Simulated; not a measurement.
# The substitutional impurity C_F in LiF (Fm-3m) at charge −1, part 2 of 2

One charge state (−1) of a substitutional impurity in LiF (Fm-3m), run in a cell of 54 host atoms with 1 F taken out and 1 C put in.

Plane-wave PAW DFT, PBEsol; relaxation and single points of a defect supercell at fixed charge in a uniform background.

So far: Starting point; Relaxing the atoms, PBEsol.

## Step 3: Single point on the relaxed structure

Level of this step: plane-wave PAW DFT, PBEsol; single point of a charged defect supercell on the structure relaxed with PBEsol; PAW set soft_1.

The relaxed structure is kept and the sampling changed to a 2×2×2 shifted mesh. This run also reports how far each state near the gap is spread.

The sampling is now a 2×2×2 shifted mesh.

Contents of qm1.point/input.yaml:

```yaml
crystal:
  checkpoint: "../qm1.relax_smeared.run"
  host: checkpoint
total_charge: -1
basis:
  ecutwfc: 420
  xc_grid: 2
hamiltonian:
  xc: pbesol
  pseudopotentials: { kind: paw, paw: { folder: soft_1 }, xc_functional: pbe }
kpoints:
  mp_grid: { grid: [2, 2, 2], shift: [0.5, 0.5, 0.5] }
scf:
  occupations: { method: fermi_dirac, width: 0.01 }
  max_iter: 100
output:
  forces: true
  eigenvalues: true
  charged_corrections:
    epsilon: 2.09
    static_epsilon: 9.46
    defect_position: [0.5, 0.5, 0.5]
  eigenstates: { localisation: true }
  populations: true
  band_densities: [{ bands: [v1, v1] }, { bands: [c1, c1] }]
  write_density: true
  write_potential: true
  volumetric_format: npy
  elf: true
checkpoint:
  read: "../qm1.relax_smeared.run"
  write: "../qm1.point.run"
  compress: false
  write_wavefunctions: false
  write_every: 100000
```

Started as:

```sh
$ dft run input.yaml --threads 4 --pin off --max-ram 7536MiB --backend cpu --events-out ev --progress --plain --runs-dir out
```

Numbers of over 12 decimals in the logs are rounded to 6 here.

Output:

```text
[...]
crystal.checkpoint: the structure is that of <dir>, a `relax` run, at its step 4: its result, under pbesol at a charge of -1 e; 54 atoms read, 0 with a starting moment; crystal.structure_sha256 for this input is
[...]
Crystal: 54 atoms, lattice volume = 434.138 Å³
Basis set: ecut = 420 eV, 8441 PW (Γ), exchange–correlation on 120×120×120 points (8 copies of the dense FFT grid, shifted against one another)
Bands: 188, of which v1, the nominal top of the filled ones, is band 134 counted from 1 (133 counted from 0)
Symmetry: 1 space group operations
[...]
k-points: 4 of 8 (time reversal used)
[...]
Stability of the state it starts from, as read at its close in the unpolarized treatment: not read negative (Ritz values of 1 − χ₀K, real part plus size of imaginary part, from 1.1 to 1.2, by its mixing steps under no symmetry)
[...]
iter 1 solved again at ethr=1.84e-4 eV; its pass at ethr=3.10e-3 eV (dr2=4.94e-1 eV) is discarded
[...]
SCF iter  13: F=-26607.033367 eV  HF=-26607.033367 eV  |F-HF|=3.95e-8  |Δ(HF+E_count)|=   6.41e-8  Δρ=4.42e-6  dr2=6.91e-8  ethr=3.73e-11  ⟨swp⟩=19.0  Hψ=5868  notcnv=0
SCF 1 converged in 13 iterations: F = -26607.033367 eV  dr2 = 6.91e-8
[...]
SCF converged after 13 iterations
Free energy (F): -26607.033367 eV
[...]
Internal energy: -26607.009109 eV  (E = F + TS)
E sigma→0 (E₀):  -26607.021238 eV
Entropy (-TS):   -0.024258 eV (-0.449 meV/atom)
Fermi energy:    6.435745 eV
[...]
--- Forces (eV/Å), atoms counted from 1 ---
  atom   1  Li     0.00096958     0.00010580     0.00047550
  atom   2  F     -0.00148669     0.00238286     0.00217132
  [... 9 atoms left out ...]
  atom  12  F      0.00122095     0.00273363    -0.00146853
  [... 3 atoms left out ...]
  atom  16  F     -0.00145652     0.00099332     0.00445192
  [... 11 atoms left out ...]
  atom  28  C      0.00120232    -0.00260134    -0.00195216
  atom  29  Li     0.00362897     0.00230700    -0.01240716
  [... 2 atoms left out ...]
  atom  32  F     -0.00262632     0.00348659     0.00241162
  atom  33  Li     0.01054374    -0.01135037     0.00031011
  [... 1 atom left out ...]
  atom  35  Li     0.01136125    -0.00656085    -0.00638376
  [... 9 atoms left out ...]
  atom  45  Li    -0.01229051     0.00167949     0.00687716
  [... 1 atom left out ...]
  atom  47  Li    -0.00056393     0.01373638    -0.00451500
  [... 3 atoms left out ...]
  atom  51  Li    -0.00425449    -0.00937019     0.01522589
  [... 3 atoms left out ...]
  max |Σ_I F_I| component: 1.93e-6 eV/Å
--- Charged-cell corrections in eV (Makov–Payne, q = -1.000 e, ε = 2.090 of the electrons, 9.460 with the ions) ---
[...]
E_corr1          = +1.314032  (monopole, q²α_M/2εL)
  F Makov-Payne    = n/a  (the rows are of the electrons' constant alone; dft place-levels tells what screens the charge)
[...]
--- Band table (eV) ---
[...]
[... further k-points left out ...]
--- Löwdin populations: 54 sites ---
  site symbol       q [e]
     0     Li      2.2242
     1      F      7.7225
  [... 9 atoms left out ...]
    11      F      7.7185
  [... 3 atoms left out ...]
    15      F      7.7185
  [... 11 atoms left out ...]
    27      C      5.3497
    28     Li      2.2517
  [... 2 atoms left out ...]
    31      F      7.7185
    32     Li      2.2517
  [... 1 atom left out ...]
    34     Li      2.2517
  [... 9 atoms left out ...]
    44     Li      2.2517
  [... 1 atom left out ...]
    46     Li      2.2517
  [... 3 atoms left out ...]
    50     Li      2.2517
  [... 3 atoms left out ...]
  spilling = 0.006355 (of n_electrons = 268.000000)
--- Band densities, each state counted as filled ---
  window                                       electrons  max residual (eV)  cut levels
  bands: [v1, v1]                               2.000000             1.3e-8           4
  bands: [c1, c1]                               2.000000             1.3e-8           4
```

Run time: 13 s. Hardware: 4 threads of Intel Xeon 6975P-C (Granite Rapids), shared host; peak memory 1.8 GiB; 47 s of CPU time.

Under PBEsol at a 2×2×2 shifted mesh the largest force component on this structure is 0.02 eV/Å.

States next to the filling edge at the first k-point, on the run's own zero (eigenstates.tsv). The participation number counts the atoms that a state is spread over, of 54; bands count from 0.

```csv
spin,band,energy (eV),occupation,participation,largest share on,share
both,127,0.827,2.00,16.4,F32,0.09
both,128,0.838,2.00,17.0,F54,0.09
both,129,0.840,2.00,16.9,F22,0.10
both,130,0.879,2.00,26.8,F30,0.05
both,131,0.879,2.00,27.0,F22,0.05
both,132,6.421,1.62,2.6,C28,0.61
both,133,6.460,0.16,2.5,C28,0.62
both,134,6.460,0.16,2.5,C28,0.62
both,135,10.309,0.00,49.8,Li1,0.03
both,136,11.339,0.00,50.5,Li1,0.03
both,137,11.627,0.00,47.5,F2,0.03
```

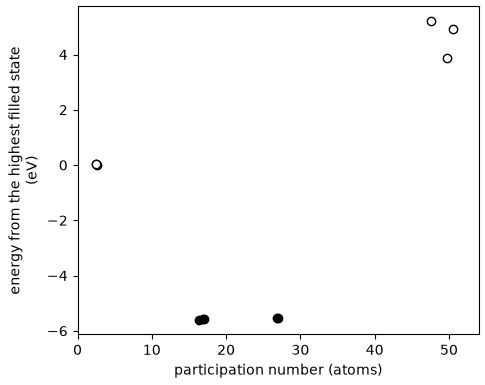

States next to the filling edge at the first k-point: energy against spread. Filled marks are occupied, open marks empty.

Valence electrons by atom (Löwdin), nearest atoms first, with the excess over far atoms of the same element, which can also hold differences between inequivalent host sites (the log counts sites from 0):

```csv
atom,distance from the centre (Å),electrons,excess
C28,0.00,5.350,-
Li33,2.01,2.252,0.028
Li29,2.01,2.252,0.028
Li35,2.01,2.252,0.028
Li51,2.01,2.252,0.028
Li45,2.01,2.252,0.028
Li47,2.02,2.252,0.028
F16,2.91,7.718,-0.003
```

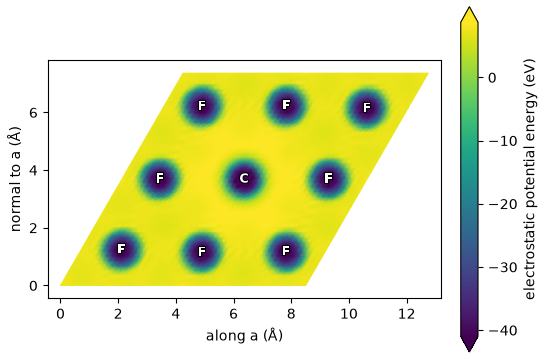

Electrostatic potential energy in the ac plane at fractional y = 0.500, through the centre, with atoms of F and C within 0.45 Å of it. With pseudopotentials it is smooth inside the atoms' cores, unlike the true potential.

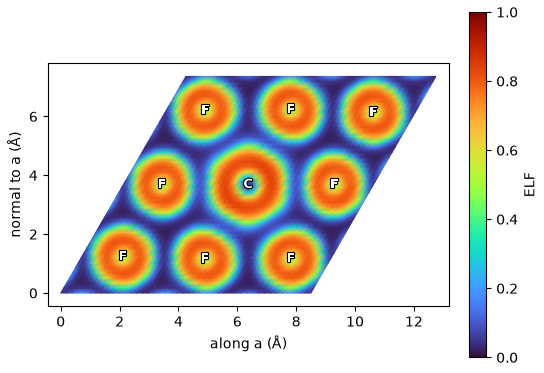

ELF in the ac plane at fractional y = 0.500, through the centre, with atoms of F and C within 0.45 Å of it. It is the smooth field of the valence electrons, not physical close to the nuclei.

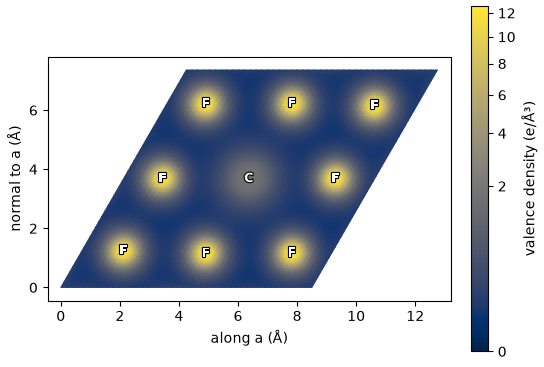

Valence density in the ac plane at fractional y = 0.500, through the centre, with atoms of F and C within 0.45 Å of it. It is the smooth field of the valence electrons, not physical close to the nuclei. The colour scale is stretched toward low values.

From the caveats of place-levels on the PBEsol run of this state at a 2×2×2 shifted mesh, each cut to its opening words:

- charge −1: its alignment with the host at atomic sites is doubtful: the cell is too small to show whether the defect's potential has decayed: take a larger one

## Step 4: Results

* charge: −1
* total moment: none, the run has no spin polarisation
* energy over the lowest state of this charge, uncorrected: 0.93 eV
* energy gained in the first finished relaxation of this state as set up: 0.87 eV, from the randomly displaced start
* largest displacement from the ideal sites: 0.09 Å
* neighbours of C28: Li 2.01, Li 2.01, Li 2.01, Li 2.01, Li 2.01, Li 2.01 Å
* correction by place-levels, image charge and alignment (PBEsol): 0.28 eV
* move of C28 off its site: 0.00 Å
* states at the filling edge: filled in part

What this shows: At charge −1 the cell relaxes by 0.87 eV from its start (a figure that depends in part on that start) in its first finished relaxation; after the last one (PBEsol) atoms stand up to 0.09 Å from the ideal sites. place-levels (PBEsol) holds charge −1 at 2 μB (lowest) and 0 μB (0.93 eV over the lowest), and puts (0/−1) at 6.10 eV and (−1/−2) at 7.68 eV above the valence top, with a gap of 9.06 eV. Another run of this charge, with another spin or start, lies 0.93 eV lower under PBEsol at a 2×2×2 shifted mesh, so this is not the ground state. The energy fell by 0.874 eV from the randomly displaced start; against the sites as typed, F10 ends farthest off, by 0.09 Å, once the mean shift is taken out. Under PBEsol at a 2×2×2 shifted mesh, some levels at the filling edge are filled in part, under a smearing of 0.01 eV. Fixed occupations did not converge here, and a width of 0.01 eV did. Limits: the images are only 8.5 Å apart; PBEsol makes the gap too small and tends to spread out bound carriers.

[Logs are printed without paths, hosts, clocks, repeated set-up lines and the standing remarks that a program may print on its own settings, such as how far it seeks lower states.]

[Hosts, paths, dates, database ids (printed as entryN), source tags and the programs' standing remarks are cut or masked in the printed files.]

[A defect's name tells the site on which it was built; relaxed atoms can leave that site.]

[For some hosts the program warned that the k-mesh of the response run may be too coarse for force constants and the static dielectric constant; such warnings are not shown here.]
